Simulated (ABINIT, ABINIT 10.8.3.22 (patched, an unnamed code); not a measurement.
# Ca2Sn (Fm-3m): one start, several treatments of the self-energy

Aim: compare treatments of exchange, screening and correlation for the gap of Ca2Sn (Fm-3m).

Main program and level: ABINIT 10.8.3.22 (patched build); PBEsol and many-body steps on it, plane waves.

## Step 1: Set-up

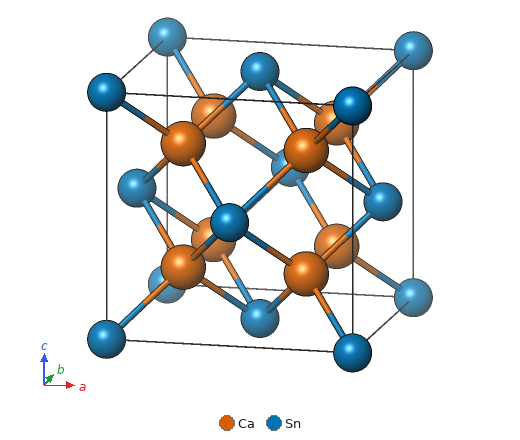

Start, viewed slightly off an axis; calcium orange, tin blue. This picture shows the conventional cell, with its axes. Some periodic images of atoms are drawn too.

The cell and positions are those that the Materials Project relaxed with its own functionals (PBE, PBE+U or r2SCAN), kept fixed.

## Step 2: Empty states on the mesh, 2×2×2 mesh, 210 bands

This step: ABINIT 10.8.3.22 (patched build); DFT, PBEsol, plane waves, norm-conserving pseudopotentials.

The sums over transitions need many empty states on a uniform mesh; this step solves for them.

run.abi

```
acell 3*1.0 Angstrom
rprim 
  0.000000000000 3.780530860000 3.780530860000
  3.780530860000 0.000000000000 3.780530860000
  3.780530860000 3.780530860000 0.000000000000
ntypat 2
znucl 20 50
natom 3
typat 1 1 2
xred 
  0.750000000000 0.750000000000 0.750000000000
  0.250000000000 0.250000000000 0.250000000000
  0.000000000000 0.000000000000 0.000000000000
pp_dirpath "pseudos"
pseudos "Ca.upf, Sn.upf"
ecut 32
ngkpt 2 2 2
nshiftk 1
shiftk 0 0 0
kptopt 1
chksymbreak 0
iscf -2
irdden 1
istwfk *1
nband 210
nbdbuf 18
tolwfr 1e-09
nstep 60
prtvol 0
indata_prefix "in"
outdata_prefix "out"
tmpdata_prefix "tmp"
```

Launch:

```sh
abinit run.abi > log
```

Numbers of over 12 decimals in the logs are rounded to 6 here.

What it wrote:

```text
.Version 10.8.3.22 of ABINIT. v10.8.2 released Aug 2026.

 Symmetries : space group Fm -3 m (#225); Bravais cF (face-center cubic)
[... echo of the input left out ...]
== DATASET  1 ==================================================================
-   mpi_nproc: 1, omp_nthreads: -1 (-1 if OMP is not activated)

--- !DatasetInfo
iteration_state: {dtset: 1, }
dimensions: {natom: 3, nkpt: 3, mband: 210, nsppol: 1, nspinor: 1, nspden: 1, mpw: 6346, }
cutoff_energies: {ecut:  32.0, pawecutdg:  -1.0, }
[...]
2.81014    2.81014    2.84240    2.87963    2.87963    2.87963    2.89955    2.89955
   2.94494    2.94612    2.94612    2.94614    2.98960    2.98967    2.98984    3.04630
   3.04712    3.04985
 prteigrs : prtvol=0 or 1, do not print more k-points.

== END DATASET(S) ==============================================================
================================================================================

 -outvars: echo values of variables after computation  --------
            nband         210
             nkpt           3
          spgroup         225
 [... the other variables as echoed above ...]

 Calculation completed.
```

The job ended after 2.9 min (1 MPI rank of Arm Neoverse V1, shared host; peak memory 0.16 GiB).

Numbers from this step:

```
gap                                                           : 0.6313 eV
k of the valence top                                          : 0.5, 0, 0
k of the conduction bottom                                    : 0.5, 0.5, 0
least direct gap                                              : 0.6953 eV
k points computed                                             : 3
lowest point of the top converged band, above the valence top : 70.8620 eV
```

On this mesh the gap is 0.631 eV.

The density comes from a self-consistent run that is not shown.

## Step 3: Screening, 2×2×2 mesh, 88 bands, screening to 114.3 eV

The RPA dielectric matrix is built and inverted for each q.

This step: RPA screening on PBEsol, plane waves, norm-conserving pseudopotentials.

run.abi: that of step 2 with these lines changed.

```diff
@@ -21,10 +21,11 @@
 chksymbreak 0
-iscf -2
-irdden 1
 istwfk *1
-nband 210
-nbdbuf 18
-tolwfr 1e-09
-nstep 60
-prtvol 0
+occopt 1
+irdwfk 1
+optdriver 3
+nband 88
+ecuteps 4.2
+inclvkb 2
+awtr 1
+symchi 1
 indata_prefix "in"
```

Launch:

```sh
abinit run.abi > log
```

What it wrote:

```text
.Version 10.8.3.22 of ABINIT. v10.8.2 released Aug 2026.

 Symmetries : space group Fm -3 m (#225); Bravais cF (face-center cubic)
[... echo of the input left out ...]
== DATASET  1 ==================================================================
-   mpi_nproc: 1, omp_nthreads: -1 (-1 if OMP is not activated)

--- !DatasetInfo
iteration_state: {dtset: 1, }
dimensions: {natom: 3, nkpt: 3, mband: 88, nsppol: 1, nspinor: 1, nspden: 1, mpw: 6346, }
cutoff_energies: {ecut:  32.0, pawecutdg:  -1.0, }
electrons: {nelect:   3.40000000E+01, charge:   0.00000000E+00, occopt:   1.00000000E+00, tsmear:   1.00000000E-02, }

 SCREENING: Calculation of the susceptibility and dielectric matrices

 Based on a program developped by R.W. Godby, V. Olevano, G. Onida, and L. Reining.
 Incorporated in ABINIT by V. Olevano, G.-M. Rignanese, and M. Torrent.
.Using double precision arithmetic ; gwpc =  8

[... cell and pseudopotentials left out ...]
--------------------------------------------------------------------------------

 ==== K-mesh for the wavefunctions ====
 Number of points in the irreducible wedge :     3
[... list of points left out ...]
 Together with 48 symmetry operations and time-reversal symmetry
 yields     8 points in the full Brillouin Zone.

 ==== Q-mesh for the screening function ====
 Number of points in the irreducible wedge :     3
[... list of points left out ...]
 Together with 48 symmetry operations and time-reversal symmetry
 yields     8 points in the full Brillouin Zone.

 setmesh: FFT mesh size selected  =    36x   36x   36
          total number of points  =        46656

 vcoul_init : cutoff-mode = AUXILIARY_FUNCTION
 q-points for optical limit:   1
     1)      0.000010    0.000020    0.000030

- screening: taking advantage of time-reversal symmetry
- Maximum band index for partially occupied states nbvw = 17
- Remaining bands to be divided among processors   nbcw = 71
- Number of bands treated by each node ~71

 Number of electrons calculated from density =   34.0000; Expected =   34.0000
 average of density, n =  0.046622
 r_s =    1.7236
 omega_plasma =   20.8282 [eV]

 calculating chi0 at frequencies [eV] :
  1    0.000000E+00    0.000000E+00
  2    0.000000E+00    2.082824E+01

--------------------------------------------------------------------------------
  q-point number  1        q = ( 0.000000, 0.000000, 0.000000) [r.l.u.]
--------------------------------------------------------------------------------
[... chi0 elements left out ...]
 For q-point:  0.000010 0.000020 0.000030
  dielectric constant =  46.3373
  dielectric constant without local fields =  59.8282

  Average fulfillment of the sum rule on Im[epsilon] for q-point    1 :     53.31  [%]
[... wings left out ...]
  q-point number  2        q = ( 0.500000, 0.000000, 0.000000) [r.l.u.]
--------------------------------------------------------------------------------
[... chi0 elements left out ...]
  Average fulfillment of the sum rule on Im[epsilon] for q-point    2 :     59.83  [%]

 [... 1 further q-points ...]
```

The job ended after 23 s (1 MPI rank; peak memory 0.32 GiB).

Numbers from this step:

```
ε∞ with local fields, on this mesh, along the program's q direction : 46.34
the same without local fields                                       : 59.83
plasma frequency                                                    : 20.83 eV
plane waves in the screening matrix                                 : 307
```

Local fields lower ε∞ by 23 %. On a Γ-centred mesh this coarse the value itself is usually too large, while a short band sum pulls it down.

## Step 4: G0W0, Godby-Needs plasmon pole

The self-energy is evaluated for the states that the input lists, and the levels follow from it, in one-shot runs by the linearised quasiparticle equation.

This step: G0W0 on PBEsol, plane waves, norm-conserving pseudopotentials.

run.abi: that of step 3 with these lines changed.

```diff
@@ -24,8 +24,19 @@
 irdwfk 1
-optdriver 3
+optdriver 4
 nband 88
+gwcalctyp 0
+ecutsigx 32
+symsigma 1
+nkptgw 3
+kptgw 
+  0.5000000000 0.0000000000 0.0000000000
+  0.5000000000 0.5000000000 0.0000000000
+  0.0000000000 0.0000000000 0.0000000000
+bdgw 
+  16 19
+  16 19
+  15 20
 ecuteps 4.2
-inclvkb 2
-awtr 1
-symchi 1
+irdscr 1
+ppmodel 1
 indata_prefix "in"
```

Launch:

```sh
abinit run.abi > log
```

What it wrote:

```text
.Version 10.8.3.22 of ABINIT. v10.8.2 released Aug 2026.

 Symmetries : space group Fm -3 m (#225); Bravais cF (face-center cubic)
[... echo of the input left out ...]
== DATASET  1 ==================================================================
-   mpi_nproc: 1, omp_nthreads: -1 (-1 if OMP is not activated)

--- !DatasetInfo
iteration_state: {dtset: 1, }
dimensions: {natom: 3, nkpt: 3, mband: 88, nsppol: 1, nspinor: 1, nspden: 1, mpw: 6346, }
cutoff_energies: {ecut:  32.0, pawecutdg:  -1.0, }
electrons: {nelect:   3.40000000E+01, charge:   0.00000000E+00, occopt:   1.00000000E+00, tsmear:   1.00000000E-02, }

 SIGMA: Calculation of the GW corrections

 Based on a program developped by R.W. Godby, V. Olevano, G. Onida, and L. Reining.
 Incorporated in ABINIT by V. Olevano, G.-M. Rignanese, and M. Torrent.
.Using double precision arithmetic ; gwpc =  8

[... cell and pseudopotentials left out ...]
--------------------------------------------------------------------------------

 ==== K-mesh for the wavefunctions ====
 Number of points in the irreducible wedge :     3
[... list of points left out ...]
 Together with 48 symmetry operations and time-reversal symmetry
 yields     8 points in the full Brillouin Zone.

 ==== Q-mesh for screening function ====
 Number of points in the irreducible wedge :     3
[... list of points left out ...]
 Together with 48 symmetry operations and time-reversal symmetry
 yields     8 points in the full Brillouin Zone.

 vcoul_init : cutoff-mode = AUXILIARY_FUNCTION
 q-points for optical limit:   1
     1)      0.000010    0.000020    0.000030
 setmesh: FFT mesh size selected  =    54x   54x   54
          total number of points  =       157464

 Number of electrons calculated from density =   34.0000; Expected =   34.0000
 average of density, n =  0.046622
 r_s =    1.7236
 omega_plasma =   20.8282 [eV]

 === KS Band Gaps ===
  >>>> For spin  1
   Minimum direct gap =   0.6951 [eV], located at k-point      :   0.5000  0.5000  0.0000
   Fundamental gap    =   0.6314 [eV], Top of valence bands at :   0.5000  0.0000  0.0000
                                       Bottom of conduction at :   0.5000  0.5000  0.0000
 SIGMA fundamental parameters:
 PLASMON POLE MODEL  1
 number of plane-waves for SigmaX                 6231
 number of plane-waves for SigmaC and W            307
 number of plane-waves for wavefunctions          6231
 number of bands                                    88
 number of independent spin polarizations            1
 number of spinorial components                      1
 number of k-points in IBZ                           3
 number of q-points in IBZ                           3
 number of symmetry operations                      48
 number of k-points in BZ                            8
 number of q-points in BZ                            8
 number of frequencies for dSigma/dE                 9
 frequency step for dSigma/dE [eV]                0.25
 number of omega for Sigma on real axis              0
 max omega for Sigma on real axis  [eV]           0.00
 zcut for avoiding poles [eV]                     0.10

 EPSILON^-1 parameters (SCR file):
 dimension of the eps^-1 matrix on file            307
 dimension of the eps^-1 matrix used               307
 number of plane-waves for wavefunctions          6231
 number of bands                                    88
 number of q-points in IBZ                           3
 number of frequencies                               2
 number of real frequencies                          1
 number of imag frequencies                          1

 matrix elements of self-energy operator (all in [eV])

 Perturbative Calculation

--- !SelfEnergy_ee
iteration_state: {dtset: 1, }
kpoint     : [   0.500,    0.000,    0.000, ]
spin       : 1
KS_gap     :    2.299
QP_gap     :    3.309
Delta_QP_KS:    1.009
data: !SigmaeeData |
     Band     E0 <VxcDFT>   SigX SigC(E0)      Z dSigC/dE  Sig(E)    E-E0       E
       16   3.441 -10.359 -11.638   1.171   0.772  -0.296 -10.443  -0.084   3.358
       17   3.441 -10.359 -11.638   1.171   0.772  -0.296 -10.443  -0.084   3.358
       18   5.741 -10.260  -4.940  -4.095   0.756  -0.323  -9.334   0.926   6.667
       19   5.741 -10.260  -4.940  -4.095   0.756  -0.323  -9.334   0.926   6.667

--- !SelfEnergy_ee
iteration_state: {dtset: 1, }
kpoint     : [   0.500,    0.500,    0.000, ]
spin       : 1
KS_gap     :    0.695
QP_gap     :    1.425
Delta_QP_KS:    0.729
data: !SigmaeeData |
     Band     E0 <VxcDFT>   SigX SigC(E0)      Z dSigC/dE  Sig(E)    E-E0       E
       16   3.378  -9.815 -11.513   1.311   0.774  -0.292 -10.114  -0.299   3.078
       17   3.378  -9.815 -11.513   1.311   0.774  -0.292 -10.114  -0.299   3.078
[...]
--- !SelfEnergy_ee
iteration_state: {dtset: 1, }
kpoint     : [   0.000,    0.000,    0.000, ]
spin       : 1
KS_gap     :    1.830
QP_gap     :    2.157
Delta_QP_KS:    0.327
data: !SigmaeeData |
     Band     E0 <VxcDFT>   SigX SigC(E0)      Z dSigC/dE  Sig(E)    E-E0       E
[...]
18   5.065  -8.503  -4.506  -3.564   0.783  -0.277  -8.163   0.340   5.405
       19   5.329 -11.390  -5.593  -4.184   0.759  -0.318 -10.166   1.224   6.553
       20   5.329 -11.390  -5.593  -4.184   0.759  -0.318 -10.166   1.224   6.553

 New Fermi energy :        1.444393E-01 Ha ,    3.930393E+00 eV

 === QP Band Gaps ===
  >>>> For spin  1
   Minimum direct gap =   1.4246 [eV], located at k-point      :   0.5000  0.5000  0.0000
   Fundamental gap    =   1.1452 [eV], Top of valence bands at :   0.5000  0.0000  0.0000
                                       Bottom of conduction at :   0.5000  0.5000  0.0000

== END DATASET(S) ==============================================================
================================================================================

 -outvars: echo values of variables after computation  --------
           etotal      0.0000000000E+00
            nband          88
             nkpt           3
          spgroup         225
 [... the other variables as echoed above ...]

 Calculation completed.
```

It took 26 s on 1 MPI rank; peak memory 0.34 GiB.

This step gave:

- G0W0 gap on the points computed: 1.145 eV
- starting gap on the mesh: 0.6313 eV
- k of the valence top: 0.5, 0, 0
- k of the conduction bottom: 0.5, 0.5, 0
- Z at the valence top: 0.772
- Z at the conduction bottom: 0.781
- least direct G0W0 gap on the computed points: 1.425 eV

The gap on the mesh goes from 0.63 eV to 1.15 eV, a correction of +0.51 eV.

## Step 5: G0W0, Hybertsen-Louie plasmon pole

run.abi: that of step 4 with these lines changed.

```diff
@@ -40,3 +40,3 @@
 irdscr 1
-ppmodel 1
+ppmodel 2
 indata_prefix "in"
```

Launch:

```sh
abinit run.abi > log
```

What it wrote:

```text
.Version 10.8.3.22 of ABINIT. v10.8.2 released Aug 2026.

 Symmetries : space group Fm -3 m (#225); Bravais cF (face-center cubic)
[... echo of the input left out ...]
== DATASET  1 ==================================================================
-   mpi_nproc: 1, omp_nthreads: -1 (-1 if OMP is not activated)

--- !DatasetInfo
iteration_state: {dtset: 1, }
dimensions: {natom: 3, nkpt: 3, mband: 88, nsppol: 1, nspinor: 1, nspden: 1, mpw: 6346, }
cutoff_energies: {ecut:  32.0, pawecutdg:  -1.0, }
electrons: {nelect:   3.40000000E+01, charge:   0.00000000E+00, occopt:   1.00000000E+00, tsmear:   1.00000000E-02, }

 SIGMA: Calculation of the GW corrections

 Based on a program developped by R.W. Godby, V. Olevano, G. Onida, and L. Reining.
 Incorporated in ABINIT by V. Olevano, G.-M. Rignanese, and M. Torrent.
.Using double precision arithmetic ; gwpc =  8

[... cell and pseudopotentials left out ...]
--------------------------------------------------------------------------------

 ==== K-mesh for the wavefunctions ====
 Number of points in the irreducible wedge :     3
[... list of points left out ...]
 Together with 48 symmetry operations and time-reversal symmetry
 yields     8 points in the full Brillouin Zone.

 ==== Q-mesh for screening function ====
 Number of points in the irreducible wedge :     3
[... list of points left out ...]
 Together with 48 symmetry operations and time-reversal symmetry
 yields     8 points in the full Brillouin Zone.

 vcoul_init : cutoff-mode = AUXILIARY_FUNCTION
 q-points for optical limit:   1
     1)      0.000010    0.000020    0.000030
 setmesh: FFT mesh size selected  =    54x   54x   54
          total number of points  =       157464

 Number of electrons calculated from density =   34.0000; Expected =   34.0000
[...]
Perturbative Calculation

--- !SelfEnergy_ee
iteration_state: {dtset: 1, }
kpoint     : [   0.500,    0.000,    0.000, ]
spin       : 1
KS_gap     :    2.299
QP_gap     :    3.409
Delta_QP_KS:    1.110
data: !SigmaeeData |
     Band     E0 <VxcDFT>   SigX SigC(E0)      Z dSigC/dE  Sig(E)    E-E0       E
       16   3.441 -10.359 -11.638   0.988   0.828  -0.207 -10.600  -0.241   3.200
       17   3.441 -10.359 -11.638   0.988   0.828  -0.207 -10.600  -0.241   3.200
       18   5.741 -10.260  -4.940  -4.275   0.831  -0.203  -9.391   0.869   6.609
[...]
--- !SelfEnergy_ee
iteration_state: {dtset: 1, }
kpoint     : [   0.500,    0.500,    0.000, ]
spin       : 1
KS_gap     :    0.695
QP_gap     :    1.352
Delta_QP_KS:    0.657
data: !SigmaeeData |
     Band     E0 <VxcDFT>   SigX SigC(E0)      Z dSigC/dE  Sig(E)    E-E0       E
[...]
--- !SelfEnergy_ee
iteration_state: {dtset: 1, }
kpoint     : [   0.000,    0.000,    0.000, ]
spin       : 1
KS_gap     :    1.830
QP_gap     :    1.999
Delta_QP_KS:    0.169
data: !SigmaeeData |
     Band     E0 <VxcDFT>   SigX SigC(E0)      Z dSigC/dE  Sig(E)    E-E0       E
[...]
19   5.329 -11.390  -5.593  -4.327   0.830  -0.204 -10.169   1.220   6.550
       20   5.329 -11.390  -5.593  -4.327   0.830  -0.204 -10.169   1.220   6.550

 New Fermi energy :        1.369424E-01 Ha ,    3.726393E+00 eV

 === QP Band Gaps ===
  >>>> For spin  1
   Minimum direct gap =   1.3520 [eV], located at k-point      :   0.5000  0.5000  0.0000
   Fundamental gap    =   1.0521 [eV], Top of valence bands at :   0.5000  0.0000  0.0000
                                       Bottom of conduction at :   0.5000  0.5000  0.0000

== END DATASET(S) ==============================================================
================================================================================

 -outvars: echo values of variables after computation  --------
           etotal      0.0000000000E+00
            nband          88
             nkpt           3
          spgroup         225
 [... the other variables as echoed above ...]

 Calculation completed.
```

It took 25 s on 1 MPI rank; peak memory 0.34 GiB.

Numbers from this step:

```yaml
g0w0_gap_on_the_points_computed: 1.052 eV
starting_gap_on_the_mesh: 0.6313 eV
k_of_the_valence_top: 0.5, 0, 0
k_of_the_conduction_bottom: 0.5, 0.5, 0
z_at_the_valence_top: 0.828
z_at_the_conduction_bottom: 0.837
least_direct_g0w0_gap_on_the_computed_points: 1.352 eV
```

Against G0W0 in ABINIT (2×2×2 mesh, 88 bands, screening to 114.3 eV, Godby-Needs plasmon pole), the gap moves by −0.093 eV.

## Step 6: G0W0, von der Linden-Horsch plasmon pole

run.abi: that of step 5 with these lines changed.

```diff
@@ -40,3 +40,3 @@
 irdscr 1
-ppmodel 2
+ppmodel 3
 indata_prefix "in"
```

Launch:

```sh
abinit run.abi > log
```

What it wrote:

```text
.Version 10.8.3.22 of ABINIT. v10.8.2 released Aug 2026.

 Symmetries : space group Fm -3 m (#225); Bravais cF (face-center cubic)
[... echo of the input left out ...]
== DATASET  1 ==================================================================
-   mpi_nproc: 1, omp_nthreads: -1 (-1 if OMP is not activated)

--- !DatasetInfo
iteration_state: {dtset: 1, }
dimensions: {natom: 3, nkpt: 3, mband: 88, nsppol: 1, nspinor: 1, nspden: 1, mpw: 6346, }
cutoff_energies: {ecut:  32.0, pawecutdg:  -1.0, }
[...]
Minimum direct gap =   1.4543 [eV], located at k-point      :   0.5000  0.5000  0.0000
   Fundamental gap    =   1.1487 [eV], Top of valence bands at :   0.5000  0.0000  0.0000
                                       Bottom of conduction at :   0.5000  0.5000  0.0000

== END DATASET(S) ==============================================================
================================================================================

 -outvars: echo values of variables after computation  --------
           etotal      0.0000000000E+00
            nband          88
             nkpt           3
          spgroup         225
 [... the other variables as echoed above ...]

 Calculation completed.
```

The job ended after 12 s (1 MPI rank; peak memory 0.33 GiB).

Numbers from this step:

| Property | Result |
| --- | --- |
| G0W0 gap on the points computed | 1.148 eV |
| starting gap on the mesh | 0.6313 eV |
| k of the valence top | 0.5, 0, 0 |
| k of the conduction bottom | 0.5, 0.5, 0 |
| least direct G0W0 gap on the computed points | 1.454 eV |

Against G0W0 in ABINIT (2×2×2 mesh, 88 bands, screening to 114.3 eV, Godby-Needs plasmon pole), the gap moves by +0.003 eV.

(Part 1 of 2 ends here.)

[Paths, hosts, dates, memory and timing lines, banners, echoed tables and standing remarks are left out of the program output.]

[Logs are printed without paths, hosts, clocks, repeated set-up lines and the standing remarks that a program may print on its own settings, such as how far it seeks lower states.]

[Runs of the session that timed out or met a known fault of the program may be left out.]

[Hosts, paths, dates, database ids (printed as entryN), source tags and the programs' standing remarks are cut or masked in the printed files.]

[G0W0 gaps are taken among the corrected bands and points alone; a level outside them can change the order at an edge.]

[Where the unnamed code stands beside ABINIT at settings called matched, ABINIT's density can come from a denser mesh and the files from another edition; pairs whose starting gaps differed by over 0.03 eV were left out, so agreement reads better than it is.]
